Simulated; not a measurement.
# C7H16O: a spread of methods and bases

How do the results and run time of C7H16O respond when the settings are drawn wide?

Method: the settings change from run to run; program: unnamed code, Gaussian basis.

## Step 1: The geometry

The structure was relaxed beforehand with PBE0-D4 in a triple-zeta def2 set.

24 atoms, charge 0, spin multiplicity 1.

Atoms are counted from 1 here; the program's logs count them from 0.

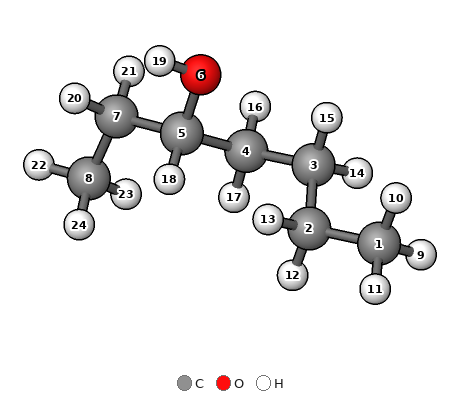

The structure; carbon grey, oxygen red, hydrogen white; atoms are numbered from 1 in the order of the file.

## Step 2: r2SCAN50/cc-pVTZ

Options: finite nuclei, a point charge of 2.00 e beside it, high accuracy, the search for lower states set to light.

The input, in.yaml:

```yaml
crystal:
  periodic: [false, false, false]
  atoms:
    - {symbol: C, position_ang: [-1.788553, -2.543481, 1.642902]}
    - {symbol: C, position_ang: [-1.128159, -1.586361, 0.665780]}
    - {symbol: C, position_ang: [0.137426, -0.960230, 1.230013]}
    - {symbol: C, position_ang: [0.889662, -0.068870, 0.251472]}
    - {symbol: C, position_ang: [0.112261, 1.146124, -0.218013]}
    - {symbol: O, position_ang: [-0.285737, 1.853839, 0.946093]}
    - {symbol: C, position_ang: [0.918577, 2.045232, -1.144679]}
    - {symbol: C, position_ang: [1.285319, 1.405444, -2.472848]}
    - {symbol: H, position_ang: [-1.115434, -3.364451, 1.906363]}
    - {symbol: H, position_ang: [-2.058657, -2.030571, 2.570225]}
    - {symbol: H, position_ang: [-2.699548, -2.980613, 1.227319]}
    - {symbol: H, position_ang: [-0.889668, -2.115850, -0.265013]}
    - {symbol: H, position_ang: [-1.839854, -0.799306, 0.396334]}
    - {symbol: H, position_ang: [0.811158, -1.759991, 1.559026]}
    - {symbol: H, position_ang: [-0.113683, -0.380050, 2.122742]}
    - {symbol: H, position_ang: [1.815901, 0.285105, 0.718700]}
    - {symbol: H, position_ang: [1.179391, -0.655729, -0.626158]}
    - {symbol: H, position_ang: [-0.782103, 0.807167, -0.765471]}
    - {symbol: H, position_ang: [-0.733618, 2.657439, 0.670501]}
    - {symbol: H, position_ang: [0.326638, 2.949572, -1.336720]}
    - {symbol: H, position_ang: [1.818473, 2.372298, -0.612613]}
    - {symbol: H, position_ang: [1.764711, 2.128237, -3.136151]}
    - {symbol: H, position_ang: [1.977724, 0.571257, -2.343707]}
    - {symbol: H, position_ang: [0.397782, 1.023798, -2.986097]}
basis:
  gaussian: {orbitals: cc-pVTZ, nuclear_model: gaussian, point_charges: [{charge: 2.00, position_ang: [5.529, 0.446, -0.279]}]}
hamiltonian: {xc: {name: r2SCAN50}}
accuracy: high
scf: {lower_state_search: light}
output: {forces: true}
```

The run is started by

```sh
$ dft run in.yaml --threads 4 --pin off --events-out ev --progress --plain --max-ram 66560MiB --backend cuda --devices 0, --max-vram 37GiB
```

Log (excerpt; [...] marks lines left out):

```text
Functional definition: r2SCAN50
  name "r2SCAN50"
  cite "Bursch, Neugebauer, Ehlert & Grimme, J. Chem. Phys. 156, 134105 (2022) doi:10.1063/5.0086040"
  cite "Furness, Kaplan, Ning, Perdew & Sun, J. Phys. Chem. Lett. 11, 8208 (2020) doi:10.1021/acs.jpclett.0c02405"
  cite "Furness, Kaplan, Ning, Perdew & Sun, J. Phys. Chem. Lett. 11, 9248 (2020) doi:10.1021/acs.jpclett.0c03077"
  parent r2scan
[...]
8649 factors; integrals over basis functions are off by at most 4.9e-8 eV
[...]
mean field -9564.35430138 eV, -351.4835376234 hartree, gradient 1.8e-8 eV, S^2 0.000000; 0 other end points of the search recorded, 0 dependent functions left out
[...]
reference -9564.35430214 eV, -351.4835376514 hartree; 33, 33 occupied and 431, 431 virtual orbitals, 8649 factors
Total energy: -9564.35430214 eV, -351.4835376514 hartree
Atom 0 at    -1.788553    -2.543481     1.642902 Å, force     0.009230    -0.053480     0.146144 eV/Å
Atom 1 at    -1.128159    -1.586361     0.665780 Å, force    -0.084296     0.044205    -0.243522 eV/Å
Atom 2 at     0.137426    -0.960230     1.230013 Å, force     0.082279    -0.051081     0.304726 eV/Å
Atom 3 at     0.889662    -0.068870     0.251472 Å, force    -0.262221    -0.175375    -0.294263 eV/Å
Atom 4 at     0.112261     1.146124    -0.218013 Å, force    -0.267006     0.285731     0.364855 eV/Å
Atom 5 at    -0.285737     1.853839     0.946093 Å, force     0.203594     0.135934    -0.953845 eV/Å
[...]
Atom 8 at    -1.115434    -3.364451     1.906363 Å, force    -0.215671     0.248814    -0.096494 eV/Å
Atom 9 at    -2.058657    -2.030571     2.570225 Å, force     0.075380    -0.158073    -0.313531 eV/Å
Atom 10 at    -2.699548    -2.980613     1.227319 Å, force     0.345000     0.187053     0.117676 eV/Å
Atom 11 at    -0.889668    -2.115850    -0.265013 Å, force    -0.072640     0.148107     0.273461 eV/Å
Atom 12 at    -1.839854    -0.799306     0.396334 Å, force     0.233201    -0.244077     0.115420 eV/Å
Atom 13 at     0.811158    -1.759991     1.559026 Å, force    -0.215302     0.189390    -0.079219 eV/Å
Atom 14 at    -0.113683    -0.380050     2.122742 Å, force     0.098098    -0.159788    -0.316303 eV/Å
Atom 15 at     1.815901     0.285105     0.718700 Å, force     0.059208     0.135184     0.119094 eV/Å
Atom 16 at     1.179391    -0.655729    -0.626158 Å, force    -0.157646     0.089153     0.154446 eV/Å
Atom 17 at    -0.782103     0.807167    -0.765471 Å, force     0.407634     0.073942     0.199298 eV/Å
Atom 18 at    -0.733618     2.657439     0.670501 Å, force     0.174426    -0.549069     0.291320 eV/Å
Atom 19 at     0.326638     2.949572    -1.336720 Å, force     0.308692    -0.326426     0.064418 eV/Å
Atom 20 at     1.818473     2.372298    -0.612613 Å, force    -0.144627     0.039033     0.006786 eV/Å
Atom 21 at     1.764711     2.128237    -3.136151 Å, force    -0.201007    -0.197114     0.151904 eV/Å
Atom 22 at     1.977724     0.571257    -2.343707 Å, force    -0.161670     0.001643    -0.048854 eV/Å
Atom 23 at     0.397782     1.023798    -2.986097 Å, force     0.388737     0.085195     0.174613 eV/Å
Dipole moment:    -0.791338     0.088991    -0.292533 e Å
```

Wall time 20 s (1 × H100 (card shared with other runs) with 4 threads of AMD EPYC 7R13, shared host); peak host memory 2.2 GiB.

Largest force 0.985 eV/Å, dipole 4.07 D.

## Step 3: BLYP/6-31++G**

Options: a point charge of 1.00 e beside it, D3(BJ) with three-body dispersion, the search for lower states set to full.

Changes to in.yaml since step 2:

```diff
@@ -28,6 +28,5 @@
 basis:
-  gaussian: {orbitals: cc-pVTZ, nuclear_model: gaussian, point_charges: [{charge: 2.00, position_ang: [5.529, 0.446, -0.279]}]}
-hamiltonian: {xc: {name: r2SCAN50}}
-accuracy: high
-scf: {lower_state_search: light}
+  gaussian: {orbitals: "6-31++G**", point_charges: [{charge: 1.00, position_ang: [6.736, -0.334, -0.701]}]}
+hamiltonian: {xc: {name: BLYP}, dispersion: d3bjatm}
+scf: {lower_state_search: full}
 output: {forces: true}
```

The run is started by

```sh
$ dft run in.yaml --threads 4 --pin off --events-out ev --progress --plain --max-ram 66560MiB --backend cpu
```

Log (excerpt; [...] marks lines left out):

```text
Functional definition: BLYP
  name "BLYP"
  cite "Becke, Phys. Rev. A 38, 3098 (1988) doi:10.1103/PhysRevA.38.3098"
  cite "Lee, Yang & Parr, Phys. Rev. B 37, 785 (1988) doi:10.1103/PhysRevB.37.785"
[...]
2512 factors; their error is unknown
[...]
mean field -9563.01620016 eV, -351.4343633105 hartree, gradient 2.2e-5 eV, S^2 0.000000; 0 other end points of the search recorded, 0 dependent functions left out
[...]
reference -9563.01681938 eV, -351.4343860666 hartree; 33, 33 occupied and 215, 215 virtual orbitals, 2512 factors
Total energy: -9564.12023164 eV, -351.4749357191 hartree
Atom 0 at    -1.788553    -2.543481     1.642902 Å, force    -0.157740    -0.184458     0.167046 eV/Å
Atom 1 at    -1.128159    -1.586361     0.665780 Å, force    -0.132348     0.043140    -0.248200 eV/Å
Atom 2 at     0.137426    -0.960230     1.230013 Å, force     0.106908    -0.053838     0.283147 eV/Å
[...]
Atom 14 at    -0.113683    -0.380050     2.122742 Å, force    -0.049693     0.151288     0.239474 eV/Å
Atom 15 at     1.815901     0.285105     0.718700 Å, force     0.338287     0.159300     0.179839 eV/Å
Atom 16 at     1.179391    -0.655729    -0.626158 Å, force     0.058950    -0.193067    -0.275130 eV/Å
Atom 17 at    -0.782103     0.807167    -0.765471 Å, force    -0.209112    -0.099381    -0.151593 eV/Å
Atom 18 at    -0.733618     2.657439     0.670501 Å, force    -0.428497     0.685050    -0.127149 eV/Å
Atom 19 at     0.326638     2.949572    -1.336720 Å, force    -0.115928     0.251058    -0.069359 eV/Å
Atom 20 at     1.818473     2.372298    -0.612613 Å, force     0.275529     0.141514     0.185555 eV/Å
Atom 21 at     1.764711     2.128237    -3.136151 Å, force     0.125133     0.217698    -0.234169 eV/Å
Atom 22 at     1.977724     0.571257    -2.343707 Å, force     0.206175    -0.323968     0.021552 eV/Å
Atom 23 at     0.397782     1.023798    -2.986097 Å, force    -0.205039    -0.124941    -0.159946 eV/Å
Dipole moment:    -0.294675     0.136915    -0.293463 e Å
```

It took 4.5 s on 4 threads of AMD EPYC 7R13, shared host.

Largest force 0.993 eV/Å, dipole 2.10 D.

## Step 4: BLYP/STO-3G

Set apart from the defaults: atoms shaken by 0.08 Å, D3(BJ) with three-body dispersion.

The input, in.yaml:

```yaml
crystal:
  periodic: [false, false, false]
  atoms:
    - {symbol: C, position_ang: [-1.798954, -2.615855, 1.614692]}
    - {symbol: C, position_ang: [-1.203919, -1.492325, 0.612211]}
    - {symbol: C, position_ang: [0.133026, -0.941782, 1.177700]}
    - {symbol: C, position_ang: [0.841075, -0.093851, 0.339703]}
    - {symbol: C, position_ang: [0.141215, 1.024396, -0.101552]}
    - {symbol: O, position_ang: [-0.365066, 1.851412, 1.159119]}
    - {symbol: C, position_ang: [0.961306, 2.095851, -1.164357]}
    - {symbol: C, position_ang: [1.336570, 1.458633, -2.375023]}
    - {symbol: H, position_ang: [-1.092114, -3.535569, 1.929105]}
    - {symbol: H, position_ang: [-2.042905, -2.080660, 2.529541]}
    - {symbol: H, position_ang: [-2.521480, -3.004558, 1.141089]}
    - {symbol: H, position_ang: [-1.004661, -2.043891, -0.309508]}
    - {symbol: H, position_ang: [-1.888855, -0.816578, 0.477490]}
    - {symbol: H, position_ang: [0.806665, -1.623820, 1.490207]}
    - {symbol: H, position_ang: [-0.237257, -0.356448, 2.185716]}
    - {symbol: H, position_ang: [1.832726, 0.209470, 0.590064]}
    - {symbol: H, position_ang: [1.234391, -0.556650, -0.594780]}
    - {symbol: H, position_ang: [-0.802596, 0.826720, -0.711581]}
    - {symbol: H, position_ang: [-0.870967, 2.738324, 0.682566]}
    - {symbol: H, position_ang: [0.281624, 2.846838, -1.275323]}
    - {symbol: H, position_ang: [1.611034, 2.348508, -0.633737]}
    - {symbol: H, position_ang: [1.733367, 2.066627, -3.231975]}
    - {symbol: H, position_ang: [2.008715, 0.541463, -2.340056]}
    - {symbol: H, position_ang: [0.405858, 0.972928, -2.956250]}
basis:
  gaussian: {orbitals: STO-3G}
hamiltonian: {xc: {name: BLYP}, dispersion: d3bjatm}
```

Launched as before.

Log:

```text
Functional definition: BLYP
  name "BLYP"
  cite "Becke, Phys. Rev. A 38, 3098 (1988) doi:10.1103/PhysRevA.38.3098"
  cite "Lee, Yang & Parr, Phys. Rev. B 37, 785 (1988) doi:10.1103/PhysRevB.37.785"
  parameter beta = 0.0042
  parameter a = 0.04918
  parameter b = 0.132
  parameter c = 0.2533
  parameter d = 0.349
  exchange = b88_x(beta = beta)
  correlation = lyp_c(a = a, b = b, c = c, d = d)
803 factors; integrals over basis functions are off by at most 4.0e-5 eV
mean field evaluation 1: about -9435.7307 eV, gradient 1.5e1 eV
mean field evaluation 2: about -9433.4523 eV, gradient 3.2e1 eV
mean field evaluation 4: about -9436.4145 eV, gradient 9.5e-1 eV
mean field evaluation 8: about -9436.1503 eV, gradient 2.1e-2 eV
mean field -9436.15034164 eV, -346.7721290030 hartree, gradient 2.5e-5 eV, S^2 0.000000; 0 other end points of the search recorded, 0 dependent functions left out
reference -9436.15070145 eV, -346.7721422255 hartree; 33, 33 occupied and 23, 23 virtual orbitals, 803 factors
Total energy: -9437.25653621 eV, -346.8127809036 hartree
```

Wall time 0.8 s (4 threads of AMD EPYC 7R13, shared host).

## Step 5: B3LYP/cc-pVTZ

Set apart from the defaults: multiplicity 3, D4 dispersion, relativity set to none, high accuracy.

The input, in.yaml:

```yaml
crystal:
  periodic: [false, false, false]
  atoms:
    - {symbol: C, position_ang: [-1.788553, -2.543481, 1.642902]}
    - {symbol: C, position_ang: [-1.128159, -1.586361, 0.665780]}
    - {symbol: C, position_ang: [0.137426, -0.960230, 1.230013]}
    - {symbol: C, position_ang: [0.889662, -0.068870, 0.251472]}
    - {symbol: C, position_ang: [0.112261, 1.146124, -0.218013]}
    - {symbol: O, position_ang: [-0.285737, 1.853839, 0.946093]}
    - {symbol: C, position_ang: [0.918577, 2.045232, -1.144679]}
    - {symbol: C, position_ang: [1.285319, 1.405444, -2.472848]}
    - {symbol: H, position_ang: [-1.115434, -3.364451, 1.906363]}
    - {symbol: H, position_ang: [-2.058657, -2.030571, 2.570225]}
    - {symbol: H, position_ang: [-2.699548, -2.980613, 1.227319]}
    - {symbol: H, position_ang: [-0.889668, -2.115850, -0.265013]}
    - {symbol: H, position_ang: [-1.839854, -0.799306, 0.396334]}
    - {symbol: H, position_ang: [0.811158, -1.759991, 1.559026]}
    - {symbol: H, position_ang: [-0.113683, -0.380050, 2.122742]}
    - {symbol: H, position_ang: [1.815901, 0.285105, 0.718700]}
    - {symbol: H, position_ang: [1.179391, -0.655729, -0.626158]}
    - {symbol: H, position_ang: [-0.782103, 0.807167, -0.765471]}
    - {symbol: H, position_ang: [-0.733618, 2.657439, 0.670501]}
    - {symbol: H, position_ang: [0.326638, 2.949572, -1.336720]}
    - {symbol: H, position_ang: [1.818473, 2.372298, -0.612613]}
    - {symbol: H, position_ang: [1.764711, 2.128237, -3.136151]}
    - {symbol: H, position_ang: [1.977724, 0.571257, -2.343707]}
    - {symbol: H, position_ang: [0.397782, 1.023798, -2.986097]}
basis:
  gaussian: {orbitals: cc-pVTZ}
magnetization: {spin_polarized: true, initial_magnetization: 2}
hamiltonian: {xc: {name: B3LYP}, dispersion: d4, pseudopotentials: {relativity: none}}
accuracy: high
```

The run is started by

```sh
$ dft run in.yaml --threads 4 --pin off --events-out ev --progress --plain --max-ram 66560MiB --backend cuda --devices 0, --max-vram 37GiB
```

Log (excerpt; [...] marks lines left out):

```text
Functional definition: B3LYP
  name "B3LYP"
  cite "Stephens, Devlin, Chabalowski & Frisch, J. Phys. Chem. 98, 11623 (1994) doi:10.1021/j100096a001"
  cite "Becke, Phys. Rev. A 38, 3098 (1988) doi:10.1103/PhysRevA.38.3098"
  cite "Lee, Yang & Parr, Phys. Rev. B 37, 785 (1988) doi:10.1103/PhysRevB.37.785"
  cite "Vosko, Wilk & Nusair, Can. J. Phys. 58, 1200 (1980) doi:10.1139/p80-159"
[...]
8654 factors; integrals over basis functions are off by at most 6.1e-8 eV
[...]
mean field -9564.63122965 eV, -351.4937145496 hartree, gradient 4.3e-8 eV, S^2 2.004279; 3 other end points of the search recorded, 0 dependent functions left out
reference -9564.63128885 eV, -351.4937167252 hartree; 34, 32 occupied and 430, 432 virtual orbitals, 8654 factors
Total energy: -9565.42833010 eV, -351.5230074510 hartree
```

Wall time 22 s (1 × H100 (card shared with other runs) with 4 threads of AMD EPYC 7R13, shared host); peak host memory 2.2 GiB.

⟨S²⟩ 2.004.

## Step 6: RPA/aug-cc-pVDZ

Options: atoms shaken by 0.15 Å, a grid of angular degree 11, high accuracy.

The input, in.yaml:

```yaml
crystal:
  periodic: [false, false, false]
  atoms:
    - {symbol: C, position_ang: [-1.694730, -2.433696, 1.601510]}
    - {symbol: C, position_ang: [-1.255099, -1.503185, 0.685475]}
    - {symbol: C, position_ang: [0.291735, -1.308856, 1.197099]}
    - {symbol: C, position_ang: [0.654131, -0.460838, 0.384588]}
    - {symbol: C, position_ang: [0.122086, 1.182342, -0.346192]}
    - {symbol: O, position_ang: [-0.151593, 1.839442, 0.886484]}
    - {symbol: C, position_ang: [0.937374, 2.082019, -0.874380]}
    - {symbol: C, position_ang: [1.304654, 1.337406, -2.323487]}
    - {symbol: H, position_ang: [-1.277362, -3.445835, 1.974436]}
    - {symbol: H, position_ang: [-1.950425, -1.964437, 2.609080]}
    - {symbol: H, position_ang: [-2.475758, -2.860413, 1.463853]}
    - {symbol: H, position_ang: [-0.928728, -2.283823, -0.333876]}
    - {symbol: H, position_ang: [-1.487127, -0.707932, 0.421921]}
    - {symbol: H, position_ang: [0.947494, -1.842000, 1.484269]}
    - {symbol: H, position_ang: [0.209661, -0.193345, 2.156573]}
    - {symbol: H, position_ang: [1.944519, 0.451780, 0.705445]}
    - {symbol: H, position_ang: [1.196144, -0.678437, -0.627409]}
    - {symbol: H, position_ang: [-0.731210, 0.865527, -0.573156]}
    - {symbol: H, position_ang: [-0.530400, 2.604293, 0.802538]}
    - {symbol: H, position_ang: [0.298397, 3.009396, -1.328200]}
    - {symbol: H, position_ang: [1.874207, 2.495310, -0.520895]}
    - {symbol: H, position_ang: [1.872589, 2.028833, -3.372542]}
    - {symbol: H, position_ang: [2.104608, 0.536109, -2.196781]}
    - {symbol: H, position_ang: [0.532592, 1.221612, -2.789171]}
basis:
  gaussian: {orbitals: aug-cc-pVDZ, final_grid: {core_spheres: 5, valence_spheres: 4, degree: 11}}
hamiltonian: {xc: {name: PBE}}
correlation: {method: rpa}
accuracy: high
```

The command is unchanged.

Log (excerpt; [...] marks lines left out):

```text
Functional definition: PBE
  name "PBE"
  cite "Perdew, Burke & Ernzerhof, Phys. Rev. Lett. 77, 3865 (1996) doi:10.1103/PhysRevLett.77.3865"
  parent pbe
[...]
6340 factors; integrals over basis functions are off by at most 7.4e-9 eV
[...]
mean field -9537.51389191 eV, -350.4971707684 hartree, gradient 3.6e-8 eV, S^2 0.000000; 0 other end points of the search recorded, 0 dependent functions left out
8 core orbitals not correlated: weight in the atoms' cores, before any rotation towards them, 1.000 or more for the frozen orbitals, at most 0.000 for the correlated occupied ones
reference -9482.15480707 eV, -348.4627619243 hartree; 25, 25 occupied and 295, 295 virtual orbitals, 6340 factors
Total energy: -9540.06197470 eV, -350.5908110840 hartree
```

It took 11 s on 1 × H100 (card shared with other runs) with 4 threads of AMD EPYC 7R13, shared host; peak host memory 3.8 GiB.

## Step 7: B3LYP5/def2-mTZVP

Set apart from the defaults: unrestricted orbitals, atoms shaken by 0.03 Å, density fitting with def2-universal-jkfit.

The input, in.yaml:

```yaml
crystal:
  periodic: [false, false, false]
  atoms:
    - {symbol: C, position_ang: [-1.745249, -2.531517, 1.621319]}
    - {symbol: C, position_ang: [-1.143146, -1.644838, 0.656291]}
    - {symbol: C, position_ang: [0.132308, -1.008152, 1.261173]}
    - {symbol: C, position_ang: [0.824204, -0.041172, 0.281370]}
    - {symbol: C, position_ang: [0.139209, 1.147930, -0.198162]}
    - {symbol: O, position_ang: [-0.326289, 1.874961, 0.922550]}
    - {symbol: C, position_ang: [0.905360, 2.062122, -1.162855]}
    - {symbol: C, position_ang: [1.270727, 1.351383, -2.441667]}
    - {symbol: H, position_ang: [-1.142359, -3.344016, 1.901541]}
    - {symbol: H, position_ang: [-2.053960, -2.013012, 2.581247]}
    - {symbol: H, position_ang: [-2.679054, -2.949997, 1.252708]}
    - {symbol: H, position_ang: [-0.870016, -2.139319, -0.224772]}
    - {symbol: H, position_ang: [-1.854960, -0.845442, 0.354834]}
    - {symbol: H, position_ang: [0.789058, -1.780874, 1.552451]}
    - {symbol: H, position_ang: [-0.145572, -0.403453, 2.119984]}
    - {symbol: H, position_ang: [1.863934, 0.308808, 0.708779]}
    - {symbol: H, position_ang: [1.157885, -0.669506, -0.623861]}
    - {symbol: H, position_ang: [-0.776045, 0.818045, -0.783790]}
    - {symbol: H, position_ang: [-0.700859, 2.678594, 0.642782]}
    - {symbol: H, position_ang: [0.355815, 2.913402, -1.360444]}
    - {symbol: H, position_ang: [1.789754, 2.385579, -0.629332]}
    - {symbol: H, position_ang: [1.776681, 2.213062, -3.138188]}
    - {symbol: H, position_ang: [1.957981, 0.564860, -2.369370]}
    - {symbol: H, position_ang: [0.452473, 1.044568, -3.035209]}
basis:
  gaussian: {orbitals: def2-mTZVP, fitting: {mean_field: def2-universal-jkfit}}
magnetization: {spin_polarized: true, initial_magnetization: 0}
hamiltonian: {xc: {name: B3LYP5}}
output: {forces: true}
```

The run is started by

```sh
$ dft run in.yaml --threads 4 --pin off --events-out ev --progress --plain --max-ram 66560MiB --backend cpu
```

Log (excerpt; [...] marks lines left out):

```text
Functional definition: B3LYP5
  name "B3LYP5"
  cite "Stephens, Devlin, Chabalowski & Frisch, J. Phys. Chem. 98, 11623 (1994) doi:10.1021/j100096a001"
  cite "Becke, Phys. Rev. A 38, 3098 (1988) doi:10.1103/PhysRevA.38.3098"
  cite "Lee, Yang & Parr, Phys. Rev. B 37, 785 (1988) doi:10.1103/PhysRevB.37.785"
  cite "Vosko, Wilk & Nusair, Can. J. Phys. 58, 1200 (1980) doi:10.1139/p80-159"
[...]
890 factors; integrals over basis functions are off by at most 8.8e-1 eV
[...]
mean field -9563.13504392 eV, -351.4387307384 hartree, gradient 2.5e-5 eV, S^2 0.000000; 0 other end points of the search recorded, 0 dependent functions left out
[...]
reference -9563.13542902 eV, -351.4387448905 hartree; 33, 33 occupied and 172, 172 virtual orbitals, 890 factors
Total energy: -9563.13542902 eV, -351.4387448905 hartree
[...]
Atom 14 at    -0.145572    -0.403453     2.119984 Å, force    -0.051204    -0.224803     0.407269 eV/Å
Atom 15 at     1.863934     0.308808     0.708779 Å, force    -1.729396    -0.615061    -0.368148 eV/Å
Atom 16 at     1.157885    -0.669506    -0.623861 Å, force    -0.540584     0.872899     1.025971 eV/Å
Atom 17 at    -0.776045     0.818045    -0.783790 Å, force     0.606535     0.127352     0.399941 eV/Å
Atom 18 at    -0.700859     2.678594     0.642782 Å, force    -0.860153     1.774662    -0.639648 eV/Å
Atom 19 at     0.355815     2.913402    -1.360444 Å, force    -1.435519     1.800995    -0.482898 eV/Å
Atom 20 at     1.789754     2.385579    -0.629332 Å, force     0.504097     0.189653     0.041301 eV/Å
Atom 21 at     1.776681     2.213062    -3.138188 Å, force    -0.812537    -2.107133     1.355912 eV/Å
Atom 22 at     1.957981     0.564860    -2.369370 Å, force     1.040351    -1.063949     0.322256 eV/Å
Atom 23 at     0.452473     1.044568    -3.035209 Å, force    -1.209326    -0.507698    -0.384656 eV/Å
Dipole moment:    -0.025549     0.085865    -0.302773 e Å
```

Run time: 5.5 s. Hardware: 4 threads of AMD EPYC 7R13, shared host.

Largest force 4.832 eV/Å, dipole 1.52 D, ⟨S²⟩ 0.000.

(Continued in part 2 of 2.)
